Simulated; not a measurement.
**Single-point calculation, with input and output: NiO2**

- system: NiO2 (3 atoms in the cell)
- method: DFT PBE+U, scalar-relativistic, plane waves, PAW, Ueff = 7.2 eV on Ni d, spin-polarised

The structure derives from an entry of the Crystallography Open Database. Figures and captions count atoms from 1; the log counts them from 0 in places.

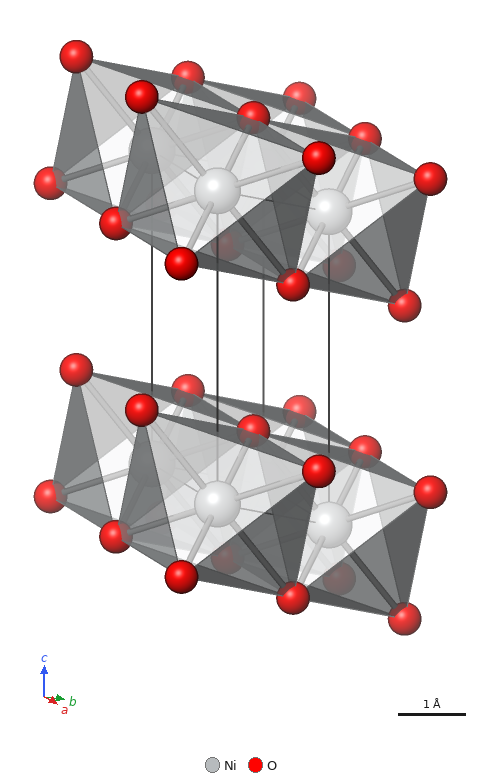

*The structure as given in the input (polyhedral view of the reduced cell, seen slightly off an axis; polyhedra are completed across the faces of the cell). An atom can appear more than once, as a periodic image.*

### Summary

| quantity | value |
| --- | --- |
| outcome | converged |
| space group (tolerance 0.01 Å) | C2/m (12) |
| electrons treated | 30 |
| free energy | −6967.9716 eV |
| Fermi energy | 7.407 eV |
| gap on the k-point mesh | none (metallic) |
| net moment of the cell | 0.00 μB |
| integrated absolute moment | 2.05 μB |
| pressure | 1.42 GPa |
| largest force (length of the vector) | 0.910 eV/Å |
| hardware | 4 threads of Arm Neoverse V1, 24 GiB of memory available, shared host |
| wall time | 7.6 s (CPU time 27 s) |
| peak memory | 0.57 GiB |

### The input
```yaml
crystal:
  lattice:
    - [2.4376995568, -1.4070497442, 0.0]
    - [2.4376995568, 1.4070497442, 0.0]
    - [-1.6073197078, 0.0, 4.5253091771]
  atoms:
    - { symbol: Ni, position: [0.0, 0.0, 0.0], spin: 4.0 }
    - { symbol: O, position: [0.738, 0.738, 0.231] }
    - { symbol: O, position: [0.262, 0.262, 0.769] }
basis:
  ecutwfc: 420
  ecutrho_ratio: 4
kpoints:
  mp_grid: { grid: [12, 12, 6] }
hamiltonian:
  xc: pbe
  hubbard: { sites: [{ species: Ni, l: d, u_eff: 7.2 }] }
scf:
  occupations: { method: gaussian, width: 0.05 }
  lower_state_search: "off"
output:
  forces: true
  stress: true
  eigenvalues: true
  populations: true
  hubbard: { sites: [{ species: Ni, l: d }] }
magnetization:
  spin_polarized: true
checkpoint:
  read: start.run
  write: ck
  compress: false
  write_wavefunctions: false
  write_every: 100000
```

Launched with:
```bash
dft run input.yaml --threads 4 --pin off --max-ram 9216MiB --backend cpu --events-out ev --progress --plain --runs-dir out
```

### What the program printed
```
Ni: projections on atomic orbitals take those of the free atom [Ne] 3s2 3p6 3d8 4s2, of charge +0.00 (hamiltonian.pseudopotentials.projection_atoms); the dataset's partial waves leave at most 1.6e-6 of an orbital's norm unspanned inside its sphere
O: projections on atomic orbitals take those of the free atom [He] 2s2 2p4, of charge +0.00 (hamiltonian.pseudopotentials.projection_atoms); the dataset's partial waves leave at most 1.9e-8 of an orbital's norm unspanned inside its sphere
Engine: dft, aarch64-unknown-linux-gnu
Pseudopotentials: kind: paw
Pseudopotential: Ni, paw, valence charge 18, recommended cutoff 420 eV (normal), Ni.paw
Pseudopotential: O, paw, valence charge 6, recommended cutoff 420 eV (normal), O.paw
Functional definition: PBE
  parameter kappa = 0.804
  parameter beta = 0.06672455060314922
  exchange = pbe_x(kappa = kappa, mu = beta*pi^2/3)
  correlation = pbe_c(beta = beta)
Crystal: 3 atoms, lattice volume = 31.043 Å³
Basis set: ecut = 420 eV, 613 PW (Γ), exchange–correlation on 40×40×72 points (8 copies of the dense FFT grid, shifted against one another)
Bands: 21, of which v1, the nominal top of the filled ones, is band 15 counted from 1 (14 counted from 0)
Symmetry: 4 space group operations
Space group: C2/m (ITA 12), of the structure as read, at distance tolerance 3.1e-5 Å
Magnetic group: BNS 12.58 (UNI 65), of the structure as read, at distance tolerance 3.1e-5 Å
k-points: 242 of 864
Non-local potential: Ni, projectors of the file, l = 0: 3, l = 1: 2, l = 2: 3, l = 3: 1
Non-local potential: O, projectors of the file, l = 0: 2, l = 1: 2, l = 2: 1
PAW form: soft (Blöchl's): semilocal exchange-correlation on the pseudo side does not see the compensation charge
PAW one-centre angular grid: Ni, 590 points (default); XC on 64 Gauss nodes
PAW one-centre angular grid: O, 110 points (default); XC on 64 Gauss nodes
Initial density: read from a saved state, or passed on in memory by an earlier SCF of this step, an earlier step, the calling program or the single point that the run made first
Starting moments: Σ|m| = 4 μB on 1 of 3 sites; this step starts from the density that it was given
Initial wavefunctions: pseudopotential atomic-orbital guess
Functional: x = pbe(κ = 0.804, μ = 0.2195149727645171), c = pbe(β = 0.06672455060314922)
iter 1 solved again at ethr=1.51e-6 eV; its pass at ethr=3.10e-3 eV (dr2=4.54e-4 eV) is discarded
SCF iter   1: F=—  HF=-6967.971505 eV  |F-HF|=—  |Δ(HF+E_count)|=         —  Δρ=1.68e-3 (↑1.68e-3 ↓7.22e-6)  dr2=5.12e-4  dr2_m=2.01e-4  M=-0.000 μB ∫|m|=2.023 μB  β_m=0.30  ethr=1.51e-6  ⟨swp⟩=3.1  Hψ=66487  notcnv=0
preconditioner: auto → none  [metal: Δε(μ)=0.010 eV  Ē_g=16.300 eV  σ=0.050 eV  W_gap=0.11  n_scr=8 (ndim 8)  ℏωp=31.3 eV  f_vac=0.140  D(μ)=0.32/eV (n_scr^D=0)]
SCF iter   2: F=—  HF=-6967.971557 eV  |F-HF|=—  |Δ(HF+E_count)|=   5.21e-5  Δρ=1.22e-3 (↑7.33e-4 ↓1.22e-3)  dr2=5.62e-4  dr2_m=1.02e-4  M=-0.000 μB ∫|m|=2.024 μB  β_m=0.26  ethr=1.51e-6  ⟨swp⟩=2.1  Hψ=14369  notcnv=0
SCF iter   3: F=—  HF=-6967.971506 eV  |F-HF|=—  |Δ(HF+E_count)|=   5.14e-5  Δρ=1.01e-3 (↑1.01e-3 ↓3.10e-4)  dr2=8.08e-5  dr2_m=1.17e-4  M=-0.000 μB ∫|m|=2.026 μB  β_m=0.08  ethr=1.51e-6  ⟨swp⟩=2.5  Hψ=14092  notcnv=0
SCF iter   4: F=—  HF=-6967.971519 eV  |F-HF|=—  |Δ(HF+E_count)|=   1.29e-5  Δρ=7.65e-4 (↑7.65e-4 ↓4.31e-4)  dr2=2.31e-5  dr2_m=9.09e-5  M=-0.000 μB ∫|m|=2.027 μB  β_m=0.14  ethr=2.69e-7  ⟨swp⟩=1.0  Hψ=10164  notcnv=0
SCF iter   5: F=—  HF=-6967.971572 eV  |F-HF|=—  |Δ(HF+E_count)|=   5.28e-5  Δρ=4.53e-4 (↑4.53e-4 ↓3.77e-4)  dr2=5.32e-6  dr2_m=4.48e-5  M=-0.000 μB ∫|m|=2.033 μB  β_m=0.18  ethr=7.70e-8  ⟨swp⟩=1.5  Hψ=12827  notcnv=0
SCF iter   6: F=—  HF=-6967.971628 eV  |F-HF|=—  |Δ(HF+E_count)|=   5.62e-5  Δρ=1.79e-4 (↑1.52e-4 ↓1.79e-4)  dr2=4.67e-7  dr2_m=7.61e-6  M=-0.000 μB ∫|m|=2.043 μB  β_m=0.46  ethr=1.77e-8  ⟨swp⟩=2.0  Hψ=16235  notcnv=0
SCF iter   7: F=—  HF=-6967.971641 eV  |F-HF|=—  |Δ(HF+E_count)|=   1.31e-5  Δρ=7.09e-5 (↑5.09e-5 ↓7.09e-5)  dr2=1.01e-7  dr2_m=1.02e-6  M=-0.000 μB ∫|m|=2.051 μB  β_m=0.72  ethr=1.56e-9  ⟨swp⟩=3.0  Hψ=18904  notcnv=0
iter 8 did not close the SCF: its close was put off for a magnetic moment that had not settled (scf_convergence_deferred on its scf_iter line)
SCF iter   8: F=-6967.971642 eV  HF=-6967.971642 eV  |F-HF|=3.86e-8  |Δ(HF+E_count)|=   1.08e-6  Δρ=1.65e-5 (↑1.65e-5 ↓1.63e-5)  dr2=7.08e-8  dr2_m=4.65e-8  M=-0.000 μB ∫|m|=2.052 μB  β_m=0.70  ethr=3.33e-10  ⟨swp⟩=5.7  Hψ=44213  notcnv=0
SCF iter   9: F=-6967.971642 eV  HF=-6967.971642 eV  |F-HF|=4.57e-10  |Δ(HF+E_count)|=   2.26e-8  Δρ=5.30e-6 (↑5.30e-6 ↓5.04e-6)  dr2=5.89e-9  dr2_m=4.32e-9  M=-0.000 μB ∫|m|=2.052 μB  ethr=2.36e-10  ⟨swp⟩=3.0  Hψ=39126  notcnv=0
SCF 1 converged in 9 iterations: F = -6967.971642 eV  dr2 = 5.89e-9
  greatest PAW one-centre occupation: 1.000 electrons in one spin orbital (limit 2), on the Ni atom at site 0 (counted from 0), in its partial waves of l = 1
```

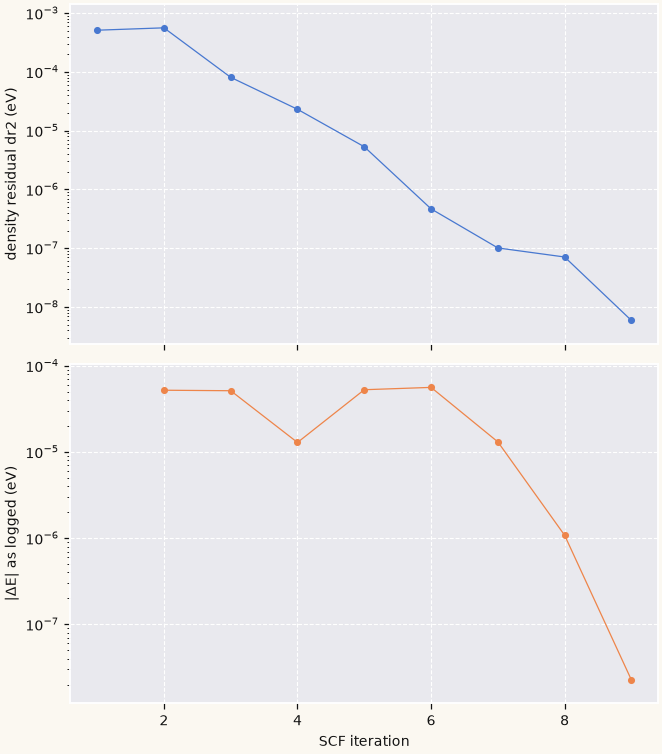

*Convergence of the self-consistent field: density residual dr2 and size of the energy change against the SCF iteration.*

The residual falls almost steadily, with no more than small rises.

```
SCF converged after 9 iterations
Magnetization: -0.0000 μB (15.0000 up, 15.0000 down)
Absolute magnetization: 2.0508 μB (∫|ρ↑−ρ↓|, with the PAW one-centre terms)
Spin contamination: 0.5947 ħ² per cell (⟨S²⟩ above its minimum at these occupations)
Per-site moments (μB) at R_I (Å): [(0.9682734424094501, 0.7929387996229055), (-0.45440370133247454, 0.7929387996229055), (-0.4544037013324745, 0.7929387996229055)]
Free energy (F): -6967.971642 eV
Harris-Foulkes:  -6967.971642 eV  (|F-HF|=4.57e-10)
Internal energy: -6967.971242 eV  (E = F + TS)
E sigma→0 (E₀):  -6967.971442 eV
Entropy (-TS):   -0.000400 eV (-0.133 meV/atom)
Fermi energy:    7.407388 eV
--- Per-component energies (eV) ---
  E_band       = -511.450232
  E_kinetic    = 620.071939
  E_local      = -5710.885660  (includes V_loc(G=0)·N_el)
  E_nonlocal   = 726.821897
  E_hartree    = 2375.392625
  E_xc         = -229.495553
  E_vxc        = -293.788136  (∫ρ·V_xc dr)
  E_hubbard    = 2.705338  (on-site DFT+U / exact-exchange correction)
  E_vhub       = -24.032748  (the Hubbard potential's part of the band-sum identity)
  E_paw        = -1937.018370  (= ΣΔE_a)
  E_vpaw       = -580.421838  (= ΣTr[D̂ρ^β])
  E_aug_tail   = 0.005051  (compensation charges beyond the density's cutoff)
  E_ewald      = -2815.568510
  E_smearing   = -0.000400  (= −TS)
  E_closure    = 0.000000  (closes the sum)
  Σ components = -6967.971642   (vs F -6967.971642, Δ=0.00e0)
--- Forces (eV/Å), atoms counted from 1 ---
  atom   1  Ni     0.00000000     0.00000000     0.00000000
  atom   2  O      0.21675169     0.00000000    -0.88395741
  atom   3  O     -0.21675169     0.00000000     0.88395741
  max |Σ_I F_I| component: 2.78e-17 eV/Å
--- Stress (GPa, compression-positive) ---
        4.408354       0.000000       2.327616
        0.000000       6.175123       0.000000
        2.327613       0.000000      -6.309131
  P = ⅓ Tr σ = 1.4248 GPa (14.248 kbar)
--- Band table (eV; the first three rows and the last of 484) ---
  k-point 0 ↑: bands = ["-96.9398", "-57.3161", "-57.3105", "-57.2046", "-11.2587", "-9.2134", "0.1214", "0.6705", "0.7225", "2.0082", "2.0286", "5.0904", "6.9588", "7.0417", "7.4704", "8.6111", "8.7339", "14.8345", "18.3793", "23.1152", "26.8425"]
  k-point 1 ↑: bands = ["-96.9398", "-57.3161", "-57.3105", "-57.2046", "-11.2081", "-9.2973", "0.2408", "0.6723", "0.7251", "2.0098", "2.0301", "5.1450", "6.9295", "7.0197", "7.1722", "8.6279", "8.7575", "15.1937", "18.3217", "23.0937", "26.9463"]
  k-point 2 ↑: bands = ["-96.9399", "-57.3161", "-57.3105", "-57.2046", "-11.0935", "-9.4767", "0.4882", "0.6758", "0.7301", "2.0132", "2.0330", "5.3475", "6.5012", "6.8731", "6.9766", "8.6599", "8.8026", "16.0206", "18.0570", "23.1006", "27.1715"]
  k-point 241 ↓: bands = ["-95.6375", "-56.0771", "-56.0706", "-55.9297", "-10.2000", "-10.1743", "0.0848", "1.9954", "2.5783", "2.8776", "4.3191", "4.3394", "5.0035", "5.0253", "5.1743", "10.3385", "10.5944", "19.5775", "20.1137", "22.0575", "23.8895"]
Occupation matrices written to [file]
--- Löwdin populations: 3 sites ---
  site symbol       q [e]    m [muB]
     0     Ni     16.7377     1.0252
     1      O      6.5717    -0.5202
     2      O      6.5717    -0.5202
  spilling = 0.003964 (of n_electrons = 30.000000)
--- Occupation matrices: 1 shell (run DFT+U table (all-electron-ortho-atomic); ε = 4.78e-3) ---
  Ni0 d_3D: site group C2h (2/m)
  Ni0 d_3D up     Tr n = 4.5955  λ = 0.799 0.816 0.992 0.994 0.994  [yz 0.64 (Eg 1.00) Bg(1.00) | xz 0.62 (Eg 1.00) Ag(1.00) | 3× z2 0.33 (T2g 1.00) Ag(0.67)]
  Ni0 d_3D dn     Tr n = 3.5833  λ = 0.286 0.303 0.998 0.998 0.998  [xz 0.65 (Eg 1.00) Ag(1.00) | yz 0.67 (Eg 1.00) Bg(1.00) | 3× z2 0.33 (T2g 1.00) Ag(0.67)]
  Tr n, λ and their labels are of the run-group-symmetrised matrices; stabiliser: 4 of 8 elements of G0×{1,Θ} (closed), max defect 1.1e-15 at τ = 1.0e-3
```

### File populations.tsv
```
# site	symbol	l	j	q_up	q_dn
# orbitals = lowdin
# n_electrons = 30.000000
# spilling = 0.003964
# projection_atom_Ni: [Ne] 3s2 3p6 3d8 4s2
# projection_atom_O: [He] 2s2 2p4
0	Ni	0_3S	-	0.998238	0.998359
0	Ni	0_4S	-	0.252768	0.229713
0	Ni	1_3P	-	2.999364	2.999467
0	Ni	2_3D	-	4.631109	3.628708
1	O	0_2S	-	0.950799	0.939271
1	O	1_2P	-	2.074964	2.606646
2	O	0_2S	-	0.950799	0.939271
2	O	1_2P	-	2.074964	2.606646
```

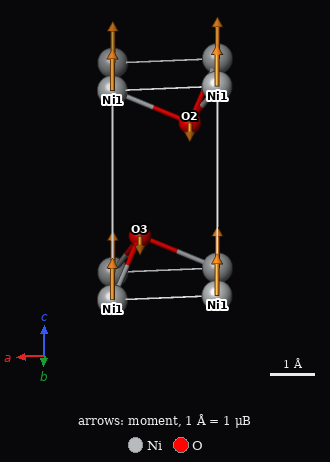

*Magnetic moments of the sites as orange arrows (ball-and-stick view of the reduced cell, seen at an oblique angle; atoms are numbered from 1 in the order of the input); small moments hardly show. The run is collinear, so the axis drawn is arbitrary.*

Site moments: Ni1 (0.97 μB); O2, O3 (−0.45 μB). They are counted near the atoms and needn't add up to the moment of the cell.

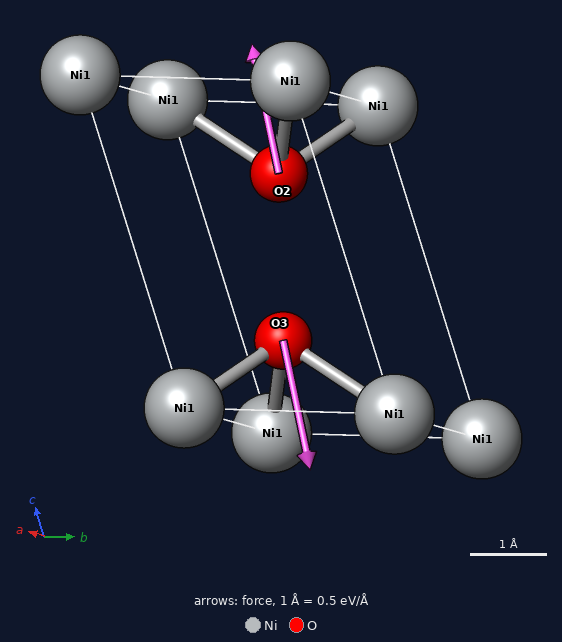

*Forces on the atoms as pink arrows (ball-and-stick view of the reduced cell, seen at an oblique angle; atoms are numbered from 1 in the order of the input).*

The largest act on O2, O3 (0.91 eV/Å). The geometry is not a stationary point of this energy.
